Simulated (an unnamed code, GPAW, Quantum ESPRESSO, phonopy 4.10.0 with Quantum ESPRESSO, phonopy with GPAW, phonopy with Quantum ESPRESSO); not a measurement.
## BeSe (F-43m): bases and programs for finite displacements

Wanted: supercells of BeSe (F-43m) of one size, with several sources of forces.

Program: Quantum ESPRESSO 7.5. Level of theory: DFT LDA, scalar-relativistic, plane waves, PseudoDojo norm-conserving pseudopotentials (first level). Results are calculated unless marked as measured.

The database entry behind the starting cell differs from later determinations by our own check (about 1.3 % short), so it need not match the best structure at ambient conditions.

## (1) Set-up

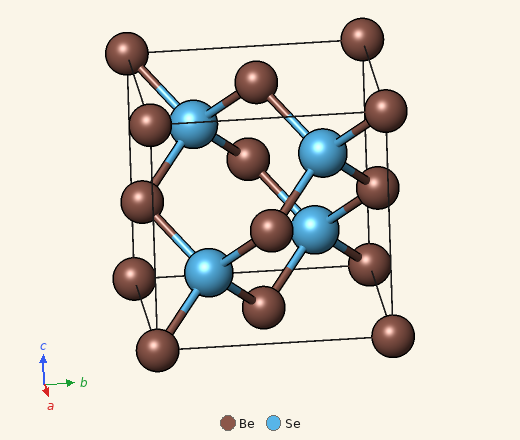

The cell as given, slightly off an axis (beryllium brown, selenium blue). This picture shows the conventional cell, with its axes. Bonds to atoms that aren't drawn are left out. Some periodic images of atoms are drawn too.

## (2) A probe with smearing

A cheap run with smearing and empty bands tells whether the crystal has a gap, which sets the smearing width and the k meshes later on.

This step: DFT LDA, scalar-relativistic, plane waves, PAW; PAW set soft_1 (unnamed code).

Contents of input.yaml:

```yaml
crystal:
  lattice:
    - [-2.535, 0.0, 2.535]
    - [0.0, 2.535, 2.535]
    - [-2.535, 2.535, 0.0]
  atoms:
    - { symbol: Be, position: [0.0, 0.0, 0.0] }
    - { symbol: Se, position: [0.25, 0.25, 0.25] }
kpoints:
  mp_grid: { grid: [6, 6, 6] }
hamiltonian:
  xc: lda
  pseudopotentials: { kind: paw, paw: { folder: soft_1 }, xc_functional: pbe }
scf:
  occupations: { method: gaussian, width: 0.1 }
output:
  forces: true
  stress: true
  eigenvalues: true
```

On the command line:

```
> dft run input.yaml --threads 4 --pin off --max-ram 9216MiB --backend cpu --events-out ev --progress --plain --runs-dir out
```

Numbers of over 12 decimals in the logs are rounded to 6 here.

The log of the run:

```text
Engine: dft, x86_64-unknown-linux-gnu
Pseudopotentials: kind: paw
Pseudopotential: Be, paw, valence charge 2, recommended cutoff 420 eV (normal), soft_1/Be.paw
Pseudopotential: Se, paw, valence charge 16, recommended cutoff 420 eV (normal), soft_1/Se.paw
Functional definition: SPW92
  exchange = slater_x
  correlation = pw_c
Crystal: 2 atoms, lattice volume = 32.581 Å³
Basis set: ecut = 420 eV, 609 PW (Γ)
Bands: 13, of which v1, the nominal top of the filled ones, is band 9 counted from 1 (8 counted from 0)
Symmetry: 24 space group operations
Space group: F-43m (ITA 216), of the structure as read, at distance tolerance 3.2e-5 Å
k-points: 16 of 216 (time reversal used)
Non-local potential: Be, projectors of the file, l = 0: 2, l = 1: 2, l = 2: 1
Non-local potential: Se, projectors of the file, l = 0: 2, l = 1: 2, l = 2: 3, l = 3: 1
[...]
E_ewald      = -1765.714693
  E_core_change = 2.247647  (= ΣΔE_core)
  E_smearing   = -0.000000  (= −TS)
  E_closure    = 0.000000  (closes the sum)
  Σ components = -5473.137382   (vs F -5473.137382, Δ=0.00e0)
--- Forces (eV/Å), atoms counted from 1 ---
  atom   1  Be    -0.00000000    -0.00000000     0.00000000
  atom   2  Se    -0.00000000     0.00000000    -0.00000000
  max |Σ_I F_I| component: 7.17e-17 eV/Å
--- Stress (GPa, compression-positive) ---
        0.613390      -0.000000       0.000000
        0.000000       0.613390       0.000000
        0.000000       0.000000       0.613390
  P = ⅓ Tr σ = 0.6134 GPa (6.134 kbar)
--- Band table (eV; the first three rows and the last of 16) ---
  k-point 0: bands = [... 5 lower, -7.1269, 6.9977, 6.9977, 6.9977, 11.4834, 11.9476, 11.9476, 11.9476]
  k-point 1: bands = [... 5 lower, -6.8428, 4.8808, 6.6275, 6.6275, 11.5655, 12.5320, 12.5320, 14.0307]
  k-point 2: bands = [... 5 lower, -6.1445, 2.1792, 6.0749, 6.0749, 11.4619, 12.9913, 12.9913, 16.4980]
  k-point 15: bands = [... 5 lower, -5.1636, 2.1284, 3.3663, 3.6167, 11.4796, 12.9140, 16.0034, 16.8114]
[key lines of the parts left out:]
SCF converged after 7 iterations
Free energy (F): -5473.137382 eV
Fermi energy:    8.190655 eV
```

Wall time 0.38 s (4 threads of Intel Xeon at 2.60GHz (Ice Lake), shared host); peak memory 0.31 GiB.

Worked out from the results:

```yaml
pressure: 0.6134 GPa
gap_on_the_k_mesh: 2.386 eV
volume_per_atom: 16.29 Å³
```

A gap of 2.4 eV opens on this mesh, so the crystal is taken as an insulator; the start stands at 0.61 GPa.

## (3) The level's own cell, Quantum ESPRESSO LDA

A level has its own equilibrium cell, which is sought here; levels that aren't relaxed below take the first one's cell. Plane waves with PseudoDojo NC potentials: the basis doesn't move with the atoms and converges with the cutoff.

This step: DFT LDA, scalar-relativistic, plane waves, PseudoDojo norm-conserving pseudopotentials (Quantum ESPRESSO 7.5).

Contents of relax.py:

```python
import os
import numpy as np
from ase.io import read, write
from ase.calculators.espresso import Espresso, EspressoProfile
from ase.constraints import FixSymmetry
from ase.optimize import BFGS
from ase.filters import FrechetCellFilter

def calculator(label):
    return Espresso(profile=EspressoProfile(command='mpirun -n 4 pw.x -nk 4', pseudo_dir=os.path.abspath('pseudo')), directory=label,
                    pseudopotentials={'Be': 'Be.upf', 'Se': 'Se.upf'}, kpts=(8, 8, 8),
                    input_data=dict(ecutwfc=92.0, ecutrho=368.0, occupations='smearing', smearing='gaussian', degauss=0.002, conv_thr=1e-10,
                                    mixing_beta=0.7, electron_maxstep=200, tprnfor=True, tstress=True))

atoms = read('POSCAR')
atoms.set_constraint(FixSymmetry(atoms, symprec=1e-3))
atoms.calc = calculator('relax')
opt = BFGS(FrechetCellFilter(atoms), trajectory='relax.traj')
if not opt.run(fmax=0.002, steps=80):
    raise RuntimeError('relaxation not converged')
print('cell', atoms.cell.cellpar().round(4), 'volume per atom', round(atoms.get_volume() / len(atoms), 4))
```

Contents of POSCAR:

```
Be Se
 1.0000000000000000
    -2.5350000000000001    0.0000000000000000    2.5350000000000001
     0.0000000000000000    2.5350000000000001    2.5350000000000001
    -2.5350000000000001    2.5350000000000001    0.0000000000000000
 Be  Se 
   1   1
Direct
 -0.0000000000000000  0.0000000000000000 -0.0000000000000000
  0.2500000000000000  0.2500000000000000  0.2500000000000000
```

On the command line:

```
> python relax.py
```

The log of the run:

```text
[clock times left out]
Step          Energy          fmax
BFGS:    0    -3675.496422        0.060337
BFGS:    1    -3675.496567        0.049093
BFGS:    2    -3675.496856        0.000241
cell [ 3.5933  3.5933  3.5933 60.     60.     60.    ] volume per atom 16.4039
```

The steps of the relaxation:

| step | energy less that of the first step (eV) | volume (Å³) |
| --- | --- | --- |
| 1 | 0.0000 | 32.58 |
| 2 | -0.0001 | 32.62 |
| 3 | -0.0004 | 32.81 |

```csv
"conventional cell, symmetrised",before,after,change
a (Å),5.070,5.082,+0.2 %
b (Å),5.070,5.082,+0.2 %
c (Å),5.070,5.082,+0.2 %
volume (Å³/atom),16.29,16.40,+0.7 %
```

The relaxed structure:

```xyz
2
Lattice="-2.5409 0.0000 2.5409 0.0000 2.5409 2.5409 -2.5409 2.5409 0.0000" Properties=species:S:1:pos:R:3 pbc="T T T"
Be    0.0000    0.0000    0.0000
Se   -1.2704    1.2704    1.2704
```

Worked out from the results:

```yaml
volume_per_atom: 16.40 Å³
```

The cutoff is raised for this step, since the stress converges more slowly than the forces and a low one would shrink the cell.

## (4) Forces on displaced supercells, Quantum ESPRESSO LDA (own cell)

Moving one atom of a 2×2×2 supercell by 0.01 Å and reading all forces gives a row of force constants; symmetry keeps the number of cells small.

Contents of forces.py:

```python
import os
import numpy as np
from ase.io import read, write
from ase.calculators.espresso import Espresso, EspressoProfile
from glob import glob

def calculator(label):
    return Espresso(profile=EspressoProfile(command='mpirun -n 4 pw.x -nk 4', pseudo_dir=os.path.abspath('pseudo')), directory=label,
                    pseudopotentials={'Be': 'Be.upf', 'Se': 'Se.upf'}, kpts=(4, 4, 4),
                    input_data=dict(ecutwfc=78.0, ecutrho=312.0, occupations='smearing', smearing='gaussian', degauss=0.002, conv_thr=1e-10,
                                    mixing_beta=0.7, electron_maxstep=200, tprnfor=True, tstress=False))

forces = []
for name in sorted(glob('POSCAR-*')):
    atoms = read(name, format='vasp')
    atoms.calc = calculator(name.replace('POSCAR', 'disp'))
    forces.append(atoms.get_forces())
    print(name, 'energy', round(atoms.get_potential_energy(), 6), 'eV  largest force', round(float(abs(forces[-1]).max()), 5), 'eV/A', flush=True)
np.save('forces.npy', np.array(forces))
```

Contents of POSCAR:

```
Be Se
 1.0000000000000000
    -2.5408694000000001    0.0000000000000000    2.5408693999999987
     0.0000000000000000    2.5408693999999992    2.5408693999999992
    -2.5408694000000001    2.5408693999999996    0.0000000000000000
 Be  Se 
   1   1
Direct
 -0.0000000000000000  0.0000000000000000 -0.0000000000000000
  0.2500000000000000  0.2500000000000000  0.2500000000000000
```

Contents of displace.py:

```python
import phonopy
from phonopy.interface.calculator import read_crystal_structure, write_supercells_with_displacements

cell, info = read_crystal_structure('POSCAR', interface_mode='vasp')
ph = phonopy.Phonopy(cell, supercell_matrix=[2, 2, 2], primitive_matrix='P')
ph.generate_displacements(distance=0.01)
write_supercells_with_displacements('vasp', ph.supercell, ph.supercells_with_displacements)
ph.save('phonopy_disp.yaml')
print(len(ph.supercells_with_displacements), 'displaced supercells of', len(ph.supercell), 'atoms')
```

On the command line:

```
> python displace.py
> python forces.py
```

The log of the run:

```text
POSCAR-001 energy -29403.916775 eV  largest force 0.06314 eV/A
POSCAR-002 energy -29403.916678 eV  largest force 0.07682 eV/A
```

The largest force components lie between 0.063 and 0.077 eV/Å.

## (5) Force constants by phonopy, Quantum ESPRESSO LDA (own cell)

Forces over shifts give the constants, symmetry fills in the rest, and the drift of the forces is removed so that the acoustic modes vanish at Γ. Only wavevectors that fit the supercell are exact.

Contents of phonons.py:

```python
import numpy as np
import phonopy

ph = phonopy.load('phonopy_disp.yaml', produce_fc=False, is_nac=False)
f = np.load('forces.npy')
ph.forces = f - f.mean(axis=1, keepdims=True)
ph.produce_force_constants()
ph.symmetrize_force_constants()
ph.run_mesh([2, 2, 2], is_gamma_center=True)
for q, w, x in zip(ph.mesh.qpoints, ph.mesh.weights, ph.mesh.frequencies):
    print('q', np.round(q, 4), 'weight', w, 'THz', np.round(x, 3))
ph.run_mesh([15, 15, 15], is_gamma_center=True)
ph.run_thermal_properties(temperatures=[100, 300], cutoff_frequency=0.05)
for t, F, S, C in zip(*ph.thermal_properties.thermal_properties):
    print(f'T {t:.0f} K  F {F:.3f} kJ/mol  S {S:.3f} J/K/mol  Cv {C:.3f} J/K/mol')
```

On the command line:

```
> python phonons.py
```

The log of the run:

```text
q [0. 0. 0.] weight 1 THz [-0.    -0.     0.    15.693 15.693 15.693]
q [-0.5  0.   0. ] weight 4 THz [ 2.976  2.976  6.665 15.346 15.346 17.414]
q [-0.5 -0.5  0. ] weight 3 THz [ 4.183  4.183  6.702 14.425 14.425 18.677]
T 100 K  F 11.704 kJ/mol  S 12.450 J/K/mol  Cv 18.149 J/K/mol
T 300 K  F 5.944 kJ/mol  S 43.432 J/K/mol  Cv 38.775 J/K/mol
```

Worked out from the results:

* share of modes beyond 3i cm⁻¹ on the dense interpolated mesh: 0
* mean frequency: 338.4 cm⁻¹
* Debye temperature (second moment): 728 K
* logarithmic mean frequency: 269.6 cm⁻¹
* lowest frequency on the path: 0 cm⁻¹
* highest optical zone-centre mode (no LO-TO term): 523.5 cm⁻¹
* lowest optical zone-centre mode: 523.5 cm⁻¹
* lowest mode on the q mesh (acoustic ones at the zone centre apart): 99.27 cm⁻¹
* zero-point energy per atom: 62.93 meV
* heat capacity at 300 K: 19.39 J/(mol atoms K)
* vibrational entropy at 300 K: 21.73 J/(mol atoms K)

No LO-TO term; unit eigenvectors of the mass-weighted matrix. The modes at Γ (shares of kinetic energy by element, %):

| mode | frequency (cm⁻¹) | symmetry | Be % | Se % |
| --- | --- | --- | --- | --- |
| 1 | 0.0 | T2 | 10 | 90 |
| 2 | 0.0 | T2 | 10 | 90 |
| 3 | 0.0 | T2 | 10 | 90 |
| 4 | 523.5 | T2 | 90 | 10 |
| 5 | 523.5 | T2 | 90 | 10 |
| 6 | 523.5 | T2 | 90 | 10 |

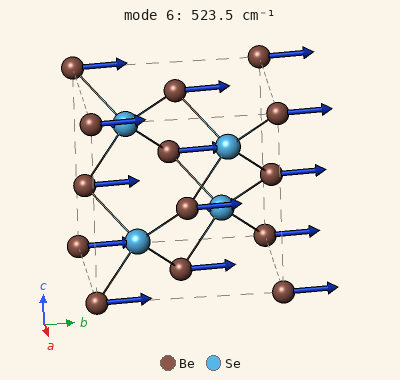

Displacement patterns of mode 6 at Γ; arrows are exaggerated. Bonds to atoms that aren't drawn are left out. Some periodic images of atoms are drawn too.

Frequencies (cm⁻¹) at each irreducible wavevector; negative means imaginary. Frequencies by wavevector:

```
q (fractions)  star  mode 1  mode 2  mode 3  mode 4  mode 5  mode 6
        0 0 0     1       0       0       0   523.5   523.5   523.5
     -0.5 0 0     4   99.27   99.27   222.3   511.9   511.9   580.9
  -0.5 -0.5 0     3   139.5   139.5   223.6   481.2   481.2     623
```

Phonopy, no LO-TO term. Phonon branches along the path, in cm⁻¹:

```csv
point,branch 1,branch 2,branch 3,branch 4,branch 5,branch 6
Γ,0,0,0,524,524,524
X,140,140,224,481,481,623
U,129,174,211,491,514,589
jump to K,129,174,211,491,514,589
Γ,0,0,0,524,524,524
L,99,99,222,512,512,581
W,157,163,207,484,551,561
X,140,140,224,481,481,623
```

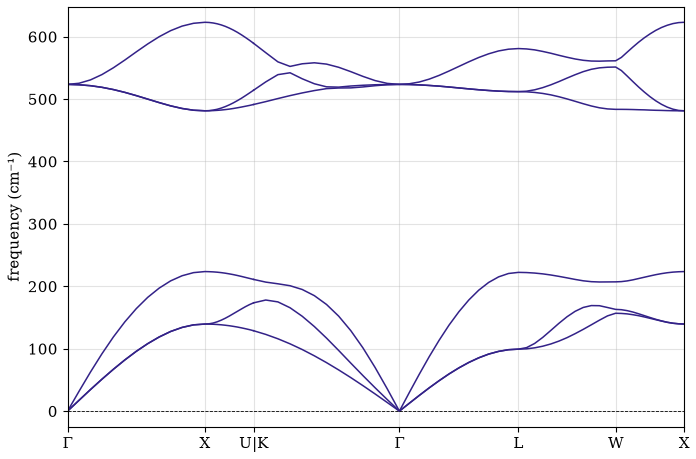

Phonon branches along the path.

The phonon density of states has structure finer than the step of the table below, so its rows give means over 50 cm⁻¹, whole bins alone (the curve runs from -10 to 651 cm⁻¹). Peaks (cm⁻¹: height): Be 513.8: 0.0505, 572.0: 0.0287; Se 127.2: 0.0244, 210.3: 0.0371, 513.8: 0.00446.

Phonopy on the run's constants, 19x19x19 mesh, Gaussian sigma 4.7 cm-1. Table of phonon density of states by wavenumber; means over each step; values in 1/cm⁻¹/cell:

```
wavenumber (cm⁻¹)       Be       Se
               50   3.2e-4  0.00299
              100  0.00159   0.0174
              150  0.00126   0.0190
              200   2.0e-4   0.0168
              250   1.0e-6   3.1e-4
              300        0        0
              350        0        0
              400        0        0
              450   1.0e-4   8.0e-6
              500   0.0306  0.00262
              550   0.0178   6.5e-4
              600  0.00804   1.1e-4
```

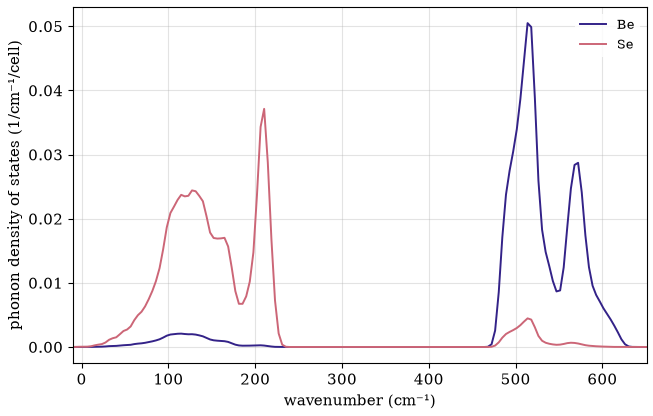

Phonon density of states, plotted against wavenumber.

Harmonic thermodynamic functions per atom, summed by phonopy over a mesh off the zone centre; melting is ignored. Thermodynamic functions:

```
T (K)  F_vib (meV/atom)  S (J/mol-atom/K)  C_V (J/mol-atom/K)
    0             62.93                 0                   0
   50             62.69             1.719                4.02
  100             60.64             6.236               9.078
  200             49.72             14.63                15.5
  300             30.77             21.73               19.39
  400               5.1             27.62               21.44
  500            -26.15             32.54               22.57
  600             -62.1             36.72               23.24
  700            -102.1             40.34               23.67
  800            -145.6             43.52               23.95
  900            -192.2             46.35               24.16
 1000            -241.5              48.9                24.3
```

The lowest mode on the 2×2×2 mesh, acoustic ones at Γ apart, lies at 99 cm⁻¹.

## (6) Relaxing the cell, GPAW LDA

A level has its own equilibrium cell, which is sought here; levels that aren't relaxed below take the first one's cell. Plane waves don't move with the atoms and converge with the cutoff; the PAW setups add fixed atomic parts.

This step: DFT LDA, scalar-relativistic, plane waves, GPAW PAW setups (GPAW 26.7.0).

Contents of relax.py:

```python
import os
import numpy as np
from ase.io import read, write
from gpaw import GPAW, PW, FermiDirac
from ase.constraints import FixSymmetry
from ase.optimize import BFGS
from ase.filters import FrechetCellFilter

def calculator(label):
    return GPAW(mode=PW(850), xc='LDA', kpts={'size': (8, 8, 8), 'gamma': True}, occupations=FermiDirac(0.01),
                convergence={'forces': 1e-4, 'density': 1e-7}, maxiter=200, txt=label + '.txt')

atoms = read('POSCAR')
atoms.set_constraint(FixSymmetry(atoms, symprec=1e-3))
atoms.calc = calculator('relax')
opt = BFGS(FrechetCellFilter(atoms), trajectory='relax.traj')
if not opt.run(fmax=0.002, steps=80):
    raise RuntimeError('relaxation not converged')
print('cell', atoms.cell.cellpar().round(4), 'volume per atom', round(atoms.get_volume() / len(atoms), 4))
```

POSCAR is that of step 4.

On the command line:

```
> mpirun -n 4 gpaw python relax.py
```

The log of the run:

```text
[clock times left out]
Step          Energy          fmax
BFGS:    0       -9.996921        0.048068
BFGS:    1       -9.997011        0.039065
BFGS:    2       -9.997196        0.000215
cell [ 3.5999  3.5999  3.5999 60.     60.     60.    ] volume per atom 16.4944
cell [ 3.5999  3.5999  3.5999 60.     60.     60.    ] volume per atom 16.4944
cell [ 3.5999  3.5999  3.5999 60.     60.     60.    ] volume per atom 16.4944
cell [ 3.5999  3.5999  3.5999 60.     60.     60.    ] volume per atom 16.4944
```

Step by step:

```csv
step,energy less that of the first step (eV),volume (Å³)
1,0.0000,32.81
2,-0.0001,32.84
3,-0.0003,32.99
```

```
conventional cell, symmetrised  before  after  change
                         a (Å)   5.082  5.091  +0.2 %
                         b (Å)   5.082  5.091  +0.2 %
                         c (Å)   5.082  5.091  +0.2 %
              volume (Å³/atom)   16.40  16.49  +0.6 %
```

Final coordinates:

```cif
data_structure
_symmetry_space_group_name_H-M 'P 1'
_symmetry_Int_Tables_number 1
_cell_length_a 3.5999
_cell_length_b 3.5999
_cell_length_c 3.5999
_cell_angle_alpha 60.000
_cell_angle_beta 60.000
_cell_angle_gamma 60.000
_cell_volume 32.99
loop_
_atom_site_label
_atom_site_type_symbol
_atom_site_fract_x
_atom_site_fract_y
_atom_site_fract_z
_atom_site_occupancy
Be1 Be 0.00000 0.00000 0.00000 1
Se2 Se 0.25000 0.25000 0.25000 1
```

Numbers from this step:

- volume per atom: 16.49 Å³

Its volume is 0.6 % above that of the first level. The cutoff is raised for this step, since the stress converges more slowly than the forces and a low one would shrink the cell.

## (7) Displaced cells, GPAW LDA (own cell)

Contents of forces.py:

```python
import os
import numpy as np
from ase.io import read, write
from gpaw import GPAW, PW, FermiDirac
from glob import glob
from ase.parallel import parprint, world

def calculator(label):
    return GPAW(mode=PW(650), xc='LDA', kpts={'size': (4, 4, 4), 'gamma': True}, occupations=FermiDirac(0.01),
                convergence={'forces': 1e-4, 'density': 1e-7}, maxiter=200, txt=label + '.txt')

forces = []
for name in sorted(glob('POSCAR-*')):
    atoms = read(name, format='vasp')
    atoms.calc = calculator(name.replace('POSCAR', 'disp'))
    forces.append(atoms.get_forces())
    parprint(name, 'energy', round(atoms.get_potential_energy(), 6), 'eV  largest force', round(float(abs(forces[-1]).max()), 5), 'eV/A', flush=True)
if world.rank == 0:
    np.save('forces.npy', np.array(forces))
```

Contents of POSCAR:

```
Be Se
 1.0000000000000000
    -2.5455315999999995    0.0000000000000000    2.5455315999999999
     0.0000000000000000    2.5455315999999986    2.5455315999999995
    -2.5455315999999999    2.5455315999999986    0.0000000000000000
 Be  Se 
   1   1
Direct
  0.0000000000000000  0.0000000000000000  0.0000000000000000
  0.2499999999999999  0.2500000000000000  0.2500000000000000
```

displace.py is that of step 4.

On the command line:

```
> python displace.py
> mpirun -n 4 gpaw python forces.py
```

The log of the run:

```text
POSCAR-001 energy -79.968553 eV  largest force 0.0628 eV/A
POSCAR-002 energy -79.968456 eV  largest force 0.07656 eV/A
```

Numbers from this step:

```yaml
net_force_left_over_by_displaced_cell: 0, 0 eV/Å
```

The largest force components lie between 0.063 and 0.077 eV/Å. The forces are taken at 650 eV, well under the cutoff of the relaxation, so they carry a larger basis error.

(Continued in part 2 of 2.)

[Host names and launcher messages were left out of these logs when they were recorded.]

[Logs are printed without paths, hosts, clocks, repeated set-up lines and the standing remarks that a program may print on its own settings, such as how far it seeks lower states.]

[Hosts, paths, dates, database ids (printed as entryN), source tags and the programs' standing remarks are cut or masked in the printed files.]
